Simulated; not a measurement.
# Geometry relaxation of W3S

W3S (slab, 4 atoms in the cell), computed with DFT PBE, scalar-relativistic, plane waves, PAW, PAW set soft_1, no spin polarisation.

The structure derives from an entry of the Crystallography Open Database. The input holds or restrains some coordinates. Forces given for the steps count only the free coordinates. Figures and captions count atoms from 1; the log counts them from 0 in places.

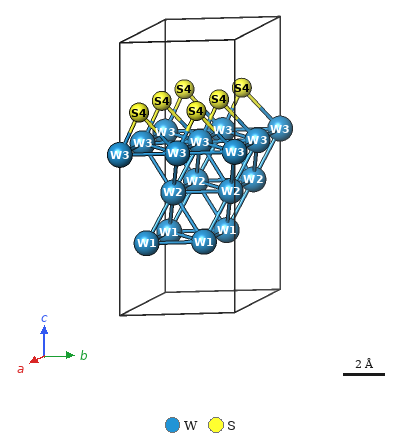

**Figure 1.** The structure as given in the input (ball-and-stick view of the 2 × 2 repeat of the cell, with the vacuum cut short, seen slightly off an axis; atoms are numbered from 1 in the order of the input). An atom can appear more than once, as a periodic image.

**The input**
```yaml
crystal:
  lattice:
    - [2.8547213223, 0.0, 0.0]
    - [-1.4273606611, 2.4722611858, 0.0]
    - [0.0, 0.0, 20.1973423488]
  atoms:
    - { symbol: W, position: [0.6666666667, 0.3333333333, 0.1980458583] }
    - { symbol: W, position: [0.3333333333, 0.6666666667, 0.3143385345] }
    - { symbol: W, position: [0.0, 0.0, 0.4306181575] }
    - { symbol: S, position: [0.0, 0.3333333333, 0.5355941383] }
basis:
  ecutwfc: 420
kpoints:
  mp_grid: { grid: [9, 9, 1] }
hamiltonian:
  xc: pbe
  pseudopotentials: { kind: paw, paw: { folder: soft_1 } }
scf:
  occupations: { method: gaussian, width: 0.1 }
output:
  forces: true
  eigenvalues: true
relax:
  adjacent_minimum: "off"
  f_tol: 0.025
  max_steps: 16
  constraints: [{ sites: [0, 1, 2] }, { sites: [3], fix: xy }]
efield:
  axis: 3
  dipole_correction: true
  ramp_width: 0.04
```

Hardware: 1 thread of Intel Xeon (Granite Rapids), 32 GiB of memory available, shared host.

Launched with:
```bash
dft run input.yaml --threads 1 --pin off --max-ram 3072MiB --backend cpu --events-out ev --progress --plain --runs-dir out
```

**Output**
```
Engine: dft, x86_64-unknown-linux-gnu
Pseudopotentials: kind: paw
Pseudopotential: W, paw, valence charge 14, recommended cutoff 420 eV (normal), [file]
Pseudopotential: S, paw, valence charge 6, recommended cutoff 420 eV (normal), [file]
Functional definition: PBE
  parameter kappa = 0.804
  parameter beta = 0.06672455060314922
  exchange = pbe_x(kappa = kappa, mu = beta*pi^2/3)
  correlation = pbe_c(beta = beta)
Crystal: 4 atoms, lattice volume = 142.545 Å³
Basis set: ecut = 420 eV, 2791 PW (Γ), exchange–correlation on 40×40×288 points (8 copies of the dense FFT grid, shifted against one another)
Bands: 29, of which v1, the nominal top of the filled ones, is band 24 counted from 1 (23 counted from 0)
Symmetry: 1 space group operations
Space group: P1 (ITA 1), of the structure as read, at distance tolerance 5.2e-5 Å
k-points: 41 of 81 (time reversal used)
Non-local potential: W, projectors of the file, l = 0: 3, l = 1: 2, l = 2: 2, l = 3: 1
Non-local potential: S, projectors of the file, l = 0: 2, l = 1: 2, l = 2: 1
PAW form: soft (Blöchl's): semilocal exchange-correlation on the pseudo side does not see the compensation charge
PAW one-centre angular grid: W, 590 points (default); XC on 64 Gauss nodes
PAW one-centre angular grid: S, 110 points (default); XC on 64 Gauss nodes
Initial density: superposition of atomic densities (neutral atoms: chi_scale 0, normalization atom)
Initial wavefunctions: pseudopotential atomic-orbital guess
Functional: x = pbe(κ = 0.804, μ = 0.2195149727645171), c = pbe(β = 0.06672455060314922)
SCF iter   1: F=—  HF=-32058.533385 eV  |F-HF|=—  |Δ(HF+E_count)|=         —  Δρ=4.39e-2  dr2=3.10e1  ethr=3.10e-3  p=-0.000 e·Å  D=-5.98e-7 V/Å  ΔV_dip=0.00 eV  dr2_dipole=6.16e0  V_vac-E_F(+/−)=7.05/7.05 eV  ⟨swp⟩=8.0  Hψ=6288  notcnv=0
efield: sawtooth ramp at fractional position 0.8468 (placed from the atoms, in the widest stretch of the axis that holds none; the zero of the levels goes with the place), width 0.0400; the density the first Hamiltonian is built on has a dipole p = -0.000 e·Å; the dipole correction subtracts the counter field D = -5.98e-7 V/Å, which shifts the + side's vacuum level by +0.00 eV against the − side's; the planar-averaged density in the ramp window peaks in size at 1.9e-6 e/Å³
preconditioner: auto → LDOS  [metal: Δε(μ)=0.028 eV  Ē_g=5.395 eV  σ=0.100 eV  W_gap=0.16  n_scr=14 (ndim 8)  ℏωp=15.2 eV  f_vac=0.473  D(μ)=4.35/eV (n_scr^D=14)  β→1.0]
SCF iter   2: F=—  HF=-32057.105438 eV  |F-HF|=—  |Δ(HF+E_count)|=    1.43e0  Δρ=2.70e-2  dr2=5.76e0  ethr=3.10e-3  p=0.013 e·Å  D=1.68e-2 V/Å  ΔV_dip=-0.34 eV  dr2_dipole=2.89e-2  V_vac-E_F(+/−)=3.97/4.31 eV  ⟨swp⟩=4.1  Hψ=3023  notcnv=0  defer=12
SCF iter   3: F=—  HF=-32056.709328 eV  |F-HF|=—  |Δ(HF+E_count)|=   3.96e-1  Δρ=6.10e-3  dr2=2.62e-1  ethr=3.10e-3  p=0.020 e·Å  D=2.59e-2 V/Å  ΔV_dip=-0.52 eV  dr2_dipole=1.12e-3  V_vac-E_F(+/−)=4.90/5.42 eV  ⟨swp⟩=3.6  Hψ=2612  notcnv=0  defer=8
SCF iter   4: F=—  HF=-32056.686631 eV  |F-HF|=—  |Δ(HF+E_count)|=   2.27e-2  Δρ=2.06e-3  dr2=1.61e-2  ethr=5.45e-4  p=0.016 e·Å  D=2.08e-2 V/Å  ΔV_dip=-0.42 eV  dr2_dipole=5.35e-3  V_vac-E_F(+/−)=4.76/5.18 eV  ⟨swp⟩=2.4  Hψ=2012  notcnv=0  defer=6
SCF iter   5: F=—  HF=-32056.685845 eV  |F-HF|=—  |Δ(HF+E_count)|=   7.86e-4  Δρ=7.66e-4  dr2=2.80e-3  ethr=3.36e-5  p=0.017 e·Å  D=2.21e-2 V/Å  ΔV_dip=-0.45 eV  dr2_dipole=1.79e-4  V_vac-E_F(+/−)=4.73/5.17 eV  ⟨swp⟩=2.5  Hψ=1927  notcnv=0  defer=6
SCF iter   6: F=—  HF=-32056.686118 eV  |F-HF|=—  |Δ(HF+E_count)|=   2.74e-4  Δρ=2.23e-4  dr2=1.28e-4  ethr=5.83e-6  p=0.017 e·Å  D=2.10e-2 V/Å  ΔV_dip=-0.42 eV  dr2_dipole=9.35e-5  V_vac-E_F(+/−)=4.73/5.15 eV  ⟨swp⟩=1.5  Hψ=1310  notcnv=0  defer=6
SCF iter   7: F=—  HF=-32056.686166 eV  |F-HF|=—  |Δ(HF+E_count)|=   4.77e-5  Δρ=9.13e-5  dr2=4.09e-5  ethr=2.67e-7  p=0.016 e·Å  D=2.00e-2 V/Å  ΔV_dip=-0.40 eV  dr2_dipole=4.80e-6  V_vac-E_F(+/−)=4.74/5.14 eV  ⟨swp⟩=2.3  Hψ=1791  notcnv=0  defer=6
SCF iter   8: F=-32056.686163 eV  HF=-32056.686171 eV  |F-HF|=7.76e-6  |Δ(HF+E_count)|=   5.17e-6  Δρ=3.25e-5  dr2=5.41e-6  ethr=3.26e-8  p=0.015 e·Å  D=1.96e-2 V/Å  ΔV_dip=-0.40 eV  dr2_dipole=4.95e-6  V_vac-E_F(+/−)=4.73/5.13 eV  ⟨swp⟩=10.2  Hψ=6065  notcnv=0
SCF 1 converged in 8 iterations: F = -32056.686163 eV  dr2 = 5.41e-6
  greatest PAW one-centre occupation: 0.999 electrons in one spin orbital (limit 2), on the W atom at site 1 (counted from 0), in its partial waves of l = 0
relax step   1: F+E_penalty+E_count = -32056.68616346 eV  Δ(F+E_penalty+E_count) = +0.000e0 eV  max|allowed force component| = 5.882e-1 eV/Å  Δτ_max = 0.0000 Å  (8 SCF iters, dr2 threshold 1.56e-5 eV, accepted)
Initial density: handed on by an earlier stage of this run
Initial wavefunctions: those handed on with the density
iter 1 solved again at ethr=2.44e-5 eV; its pass at ethr=3.10e-3 eV (dr2=1.17e-2 eV) is discarded
SCF iter   1: F=—  HF=-32056.706501 eV  |F-HF|=—  |Δ(HF+E_count)|=         —  Δρ=2.19e-3  dr2=1.31e-2  ethr=2.44e-5  p=0.015 e·Å  D=1.96e-2 V/Å  ΔV_dip=-0.40 eV  dr2_dipole=8.24e-7  V_vac-E_F(+/−)=4.73/5.13 eV  ⟨swp⟩=2.8  Hψ=4315  notcnv=0  defer=7
efield: sawtooth ramp at fractional position 0.8468 (handed on by an earlier solve), width 0.0400; the density the first Hamiltonian is built on has a dipole p = 0.015 e·Å; the dipole correction subtracts the counter field D = 1.96e-2 V/Å, which shifts the + side's vacuum level by -0.40 eV against the − side's; the planar-averaged density in the ramp window peaks in size at 4.8e-6 e/Å³
preconditioner: auto → LDOS  [metal: Δε(μ)=0.018 eV  Ē_g=5.261 eV  σ=0.100 eV  W_gap=0.10  n_scr=14 (ndim 8)  ℏωp=15.2 eV  f_vac=0.482  D(μ)=4.38/eV (n_scr^D=14)  β→1.0]
SCF iter   2: F=—  HF=-32056.705888 eV  |F-HF|=—  |Δ(HF+E_count)|=   6.12e-4  Δρ=1.32e-3  dr2=9.86e-3  ethr=2.44e-5  p=0.020 e·Å  D=2.48e-2 V/Å  ΔV_dip=-0.50 eV  dr2_dipole=2.83e-4  V_vac-E_F(+/−)=4.62/5.13 eV  ⟨swp⟩=2.3  Hψ=2103  notcnv=0  defer=7
SCF iter   3: F=—  HF=-32056.704471 eV  |F-HF|=—  |Δ(HF+E_count)|=   1.42e-3  Δρ=2.98e-4  dr2=4.19e-4  ethr=2.05e-5  p=0.016 e·Å  D=2.09e-2 V/Å  ΔV_dip=-0.42 eV  dr2_dipole=2.07e-7  V_vac-E_F(+/−)=4.70/5.12 eV  ⟨swp⟩=2.0  Hψ=1710  notcnv=0  defer=7
SCF iter   4: F=-32056.704380 eV  HF=-32056.704379 eV  |F-HF|=2.62e-7  |Δ(HF+E_count)|=   9.12e-5  Δρ=5.13e-5  dr2=4.37e-6  ethr=4.51e-8  p=0.017 e·Å  D=2.15e-2 V/Å  ΔV_dip=-0.43 eV  dr2_dipole=1.65e-9  V_vac-E_F(+/−)=4.69/5.12 eV  ⟨swp⟩=9.1  Hψ=7534  notcnv=0
SCF 2 converged in 4 iterations: F = -32056.704380 eV  dr2 = 4.37e-6
relax step   2: F+E_penalty+E_count = -32056.70437965 eV  Δ(F+E_penalty+E_count) = -1.822e-2 eV  max|allowed force component| = 7.533e-2 eV/Å  Δτ_max = 0.0534 Å  (4 SCF iters, dr2 threshold 2.16e-5 eV, accepted)
SCF iter   1: F=—  HF=-32056.704700 eV  |F-HF|=—  |Δ(HF+E_count)|=         —  Δρ=3.42e-4  dr2=3.36e-4  ethr=5.06e-6  p=0.017 e·Å  D=2.15e-2 V/Å  ΔV_dip=-0.43 eV  dr2_dipole=4.89e-6  V_vac-E_F(+/−)=4.69/5.12 eV  ⟨swp⟩=2.6  Hψ=2460  notcnv=0
efield: sawtooth ramp at fractional position 0.8468 (handed on by an earlier solve), width 0.0400; the density the first Hamiltonian is built on has a dipole p = 0.017 e·Å; the dipole correction subtracts the counter field D = 2.15e-2 V/Å, which shifts the + side's vacuum level by -0.43 eV against the − side's; the planar-averaged density in the ramp window peaks in size at 4.4e-6 e/Å³
preconditioner: auto → LDOS  [metal: Δε(μ)=0.023 eV  Ē_g=5.269 eV  σ=0.100 eV  W_gap=0.13  n_scr=14 (ndim 8)  ℏωp=15.2 eV  f_vac=0.482  D(μ)=4.38/eV (n_scr^D=14)  β→1.0]
SCF iter   2: F=—  HF=-32056.704678 eV  |F-HF|=—  |Δ(HF+E_count)|=   2.20e-5  Δρ=1.86e-4  dr2=1.92e-4  ethr=7.00e-7  p=0.017 e·Å  D=2.20e-2 V/Å  ΔV_dip=-0.44 eV  dr2_dipole=8.00e-6  V_vac-E_F(+/−)=4.68/5.12 eV  ⟨swp⟩=3.0  Hψ=2536  notcnv=0
SCF iter   3: F=—  HF=-32056.704654 eV  |F-HF|=—  |Δ(HF+E_count)|=   2.35e-5  Δρ=4.40e-5  dr2=9.63e-6  ethr=4.00e-7  p=0.017 e·Å  D=2.15e-2 V/Å  ΔV_dip=-0.43 eV  dr2_dipole=1.28e-7  V_vac-E_F(+/−)=4.69/5.12 eV  ⟨swp⟩=2.0  Hψ=1631  notcnv=0
SCF iter   4: F=—  HF=-32056.704647 eV  |F-HF|=—  |Δ(HF+E_count)|=   7.07e-6  Δρ=9.20e-6  dr2=1.79e-7  ethr=2.01e-8  p=0.017 e·Å  D=2.16e-2 V/Å  ΔV_dip=-0.44 eV  dr2_dipole=2.59e-8  V_vac-E_F(+/−)=4.69/5.12 eV  ⟨swp⟩=2.3  Hψ=1729  notcnv=0
SCF iter   5: F=-32056.704648 eV  HF=-32056.704648 eV  |F-HF|=1.77e-8  |Δ(HF+E_count)|=   1.29e-7  Δρ=2.99e-6  dr2=1.51e-8  ethr=2.08e-10  p=0.017 e·Å  D=2.15e-2 V/Å  ΔV_dip=-0.44 eV  dr2_dipole=8.89e-11  V_vac-E_F(+/−)=4.69/5.12 eV  ⟨swp⟩=9.4  Hψ=6082  notcnv=0
SCF 3 converged in 5 iterations: F = -32056.704648 eV  dr2 = 1.51e-8
relax step   3: F+E_penalty+E_count = -32056.70464754 eV  Δ(F+E_penalty+E_count) = -2.679e-4 eV  max|allowed force component| = 2.691e-3 eV/Å  Δτ_max = 0.0073 Å  (5 SCF iters, accepted)
```

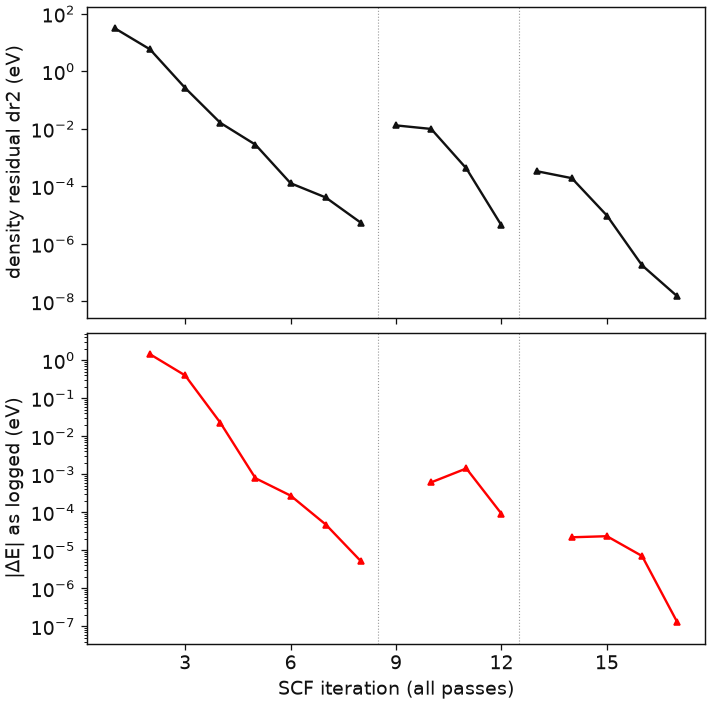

**Figure 2.** Convergence of the self-consistent field: density residual dr2 and size of the energy change against the SCF iteration. The dotted lines part the SCF passes of the relaxation: geometry steps, rejected trials and re-solves on a re-selected basis. The passes take 8, 4 and 5 iterations.

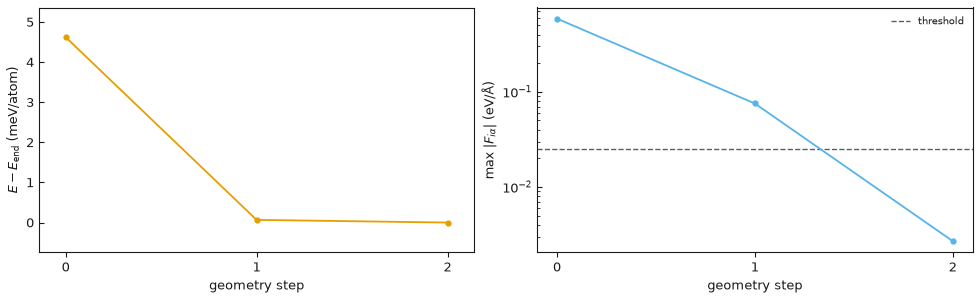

**Figure 3.** Progress of the restrained relaxation, step by step (the first geometry is step 0 here and step 1 in the log).

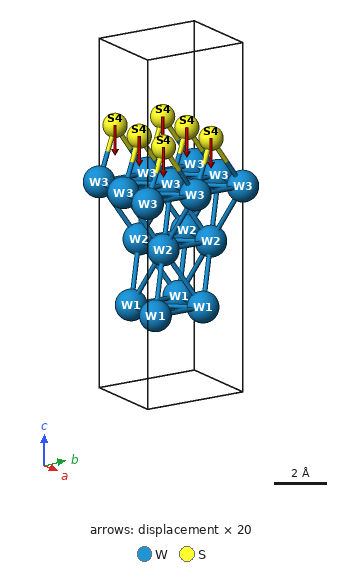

**Figure 4.** The starting structure with the displacements as red arrows, magnified 20 times (ball-and-stick view of the 2 × 2 repeat of the cell, with the vacuum cut short, seen slightly off an axis). Over 2 geometry steps the energy falls by 4.6 meV per atom. Largest force component: 0.59 eV/Å at the start, 0.0027 eV/Å at the end. The atom that moves furthest is S4 (0.061 Å). W stays in place. The cell stays as it was. Among the contacts that change: W3–S4 2.324 → 2.269 Å. (Atoms are counted from 1 in the order of the input.)

```
SCF converged after 5 iterations
Free energy (F): -32056.704648 eV
Harris-Foulkes:  -32056.704648 eV  (|F-HF|=1.77e-8)
Internal energy: -32056.682808 eV  (E = F + TS)
E sigma→0 (E₀):  -32056.693728 eV
Entropy (-TS):   -0.021840 eV (-5.460 meV/atom)
Fermi energy:    5.775680 eV
Dipole field:    D = 0.021557 V/Å  (p = 0.016982 e·Å, saw-weighted, corrected)
Work function:   Φ+ = 4.6890 eV   Φ− = 5.1244 eV
Levels:          The Fermi level and band energies are counted from a zero that moves with the ramp; work functions are not
--- Per-component energies (eV) ---
  E_band       = -939.806148
  E_kinetic    = 1364.278732
  E_local      = -37374.849086  (includes V_loc(G=0)·N_el)
  E_nonlocal   = -40.164988
  E_hartree    = 18189.026757
  E_xc         = -887.612303
  E_vxc        = -770.948699  (∫ρ·V_xc dr)
  E_paw        = -26341.717684  (= ΣΔE_a)
  E_vpaw       = -496.695993  (= ΣTr[D̂ρ^β])
  E_aug_tail   = 0.000465  (compensation charges beyond the density's cutoff)
  E_efield     = 0.000183  (sawtooth field / dipole correction)
  E_vefield    = 0.527098  (∫n·V_field dr)
  E_ewald      = 13034.355117
  E_smearing   = -0.021840  (= −TS)
  E_closure    = 0.000000  (closes the sum)
  Σ components = -32056.704648   (vs F -32056.704648, Δ=0.00e0)
--- Forces (eV/Å), atoms counted from 1 ---
  atom   1  W      0.01003150     0.00881602     0.00298151
  atom   2  W      0.01528942    -0.06529913     0.11158392
  atom   3  W      0.41139139    -0.81185867    -0.11722742
  atom   4  S     -0.43671021     0.86834068     0.00269112
  max |Σ_I F_I| component: 2.91e-5 eV/Å
--- Band table (eV; the first three rows and the last of 41) ---
  k-point 0: bands = ["-68.2469", "-67.9220", "-67.8671", "-32.8015", "-32.3996", "-32.0299", "-31.9678", "-31.8808", "-31.6593", "-31.6399", "-31.5675", "-31.5547", "-9.7593", "-2.5790", "-1.2029", "0.0284", "1.3983", "4.2148", "4.6504", "4.9621", "4.9764", "5.3208", "5.3561", "5.7509", "5.7579", "5.9550", "6.9684", "7.0850", "8.1793"]
  k-point 1: bands = ["-68.2386", "-67.9129", "-67.8603", "-32.7743", "-32.3900", "-32.1287", "-32.0057", "-31.8905", "-31.7504", "-31.6673", "-31.6648", "-31.5756", "-9.5293", "-2.1324", "-0.7840", "0.4878", "1.5373", "3.7685", "4.3126", "4.5839", "5.0610", "5.3022", "5.3761", "5.6523", "5.7399", "6.1074", "6.3718", "6.9336", "7.8960"]
  k-point 2: bands = ["-68.2174", "-67.8895", "-67.8432", "-32.7087", "-32.4334", "-32.3274", "-32.0743", "-32.0365", "-31.9273", "-31.8330", "-31.7343", "-31.6288", "-8.8725", "-0.9936", "0.1633", "1.2543", "1.9244", "2.6000", "3.2905", "3.9383", "4.4611", "4.7001", "5.3012", "5.7999", "6.2399", "6.4787", "6.7373", "7.2320", "7.4303"]
  k-point 40: bands = ["-68.1813", "-67.8479", "-67.8155", "-32.7575", "-32.6349", "-32.4099", "-32.3409", "-32.2694", "-32.1060", "-31.9365", "-31.8761", "-31.7803", "-7.2848", "-0.3862", "0.6732", "1.1241", "1.7419", "2.2044", "2.8234", "3.3396", "4.1401", "4.7517", "5.1661", "5.7072", "6.0633", "6.1884", "7.3434", "8.2526", "8.6466"]
--- Relaxed structure (3 steps of the walk, 3 accepted, 0 SCFs on fresh bases) ---
  F+E_penalty+E_count = -32056.70464754 eV   max|allowed force component| = 2.691e-3 eV/Å
  atoms:
    - { symbol: W, position: [0.6666666666999999, 0.3333333332999999, 0.19804585829999996] }
    - { symbol: W, position: [0.3333333332999999, 0.6666666667, 0.31433853449999993] }
    - { symbol: W, position: [0.0, 0.0, 0.43061815749999993] }
    - { symbol: S, position: [0.0, 0.3333333332999999, 0.532592562185776] }
```

**Trajectory as extended XYZ (Å, eV, eV/Å), 3 frames, from step=1 to step=3**
```
4
Lattice="2.8547 0.0000 0.0000 -1.4274 2.4723 0.0000 0.0000 0.0000 20.1973" Properties=species:S:1:pos:R:3:forces:R:3 step=1 energy=-32056.68616
W     1.4274    0.8241    4.0000    0.0107   0.0103   0.0239
W     0.0000    1.6482    6.3488    0.0243  -0.0650   0.1139
W     0.0000    0.0000    8.6973    0.2894  -0.5854   0.4507
S    -0.4758    0.8241   10.8176   -0.3245   0.6401  -0.5882
4
Lattice="2.8547 0.0000 0.0000 -1.4274 2.4723 0.0000 0.0000 0.0000 20.1973" Properties=species:S:1:pos:R:3:forces:R:3 step=2 energy=-32056.70438
W     1.4274    0.8241    4.0000    0.0102   0.0090   0.0040
W     0.0000    1.6482    6.3488    0.0162  -0.0655   0.1132
W     0.0000    0.0000    8.6973    0.3963  -0.7814  -0.0425
S    -0.4758    0.8241   10.7642   -0.4226   0.8377  -0.0753
4
Lattice="2.8547 0.0000 0.0000 -1.4274 2.4723 0.0000 0.0000 0.0000 20.1973" Properties=species:S:1:pos:R:3:forces:R:3 step=3 energy=-32056.70465
W     1.4274    0.8241    4.0000    0.0100   0.0088   0.0030
W     0.0000    1.6482    6.3488    0.0153  -0.0653   0.1116
W     0.0000    0.0000    8.6973    0.4114  -0.8119  -0.1172
S    -0.4758    0.8241   10.7570   -0.4367   0.8683   0.0027
```

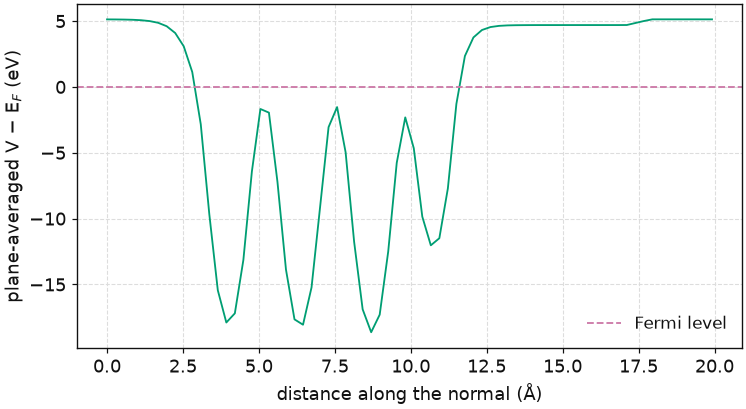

**Figure 5.** Plane average of the electrostatic potential energy of an electron across the cell, from the Fermi level. The vacuum level lies 4.69 eV above the Fermi level on the upper side and 5.12 eV on the lower.

**Key numbers**

```tsv
quantity	value
outcome	converged under the restraints of the input
electrons treated	48
free energy	−32056.7046 eV
work function, top face	4.69 eV
work function, bottom face	5.12 eV
Fermi energy	5.776 eV
gap on the k-point mesh	none (metallic)
final volume	142.55 Å³
work function (upper face)	4.69 eV
largest force (length of the vector) at the end, held atoms and coordinates included	0.972 eV/Å
wall time	27 s
peak memory	0.48 GiB
```

**Remarks**

Spin–orbit coupling is left out, which matters for W.
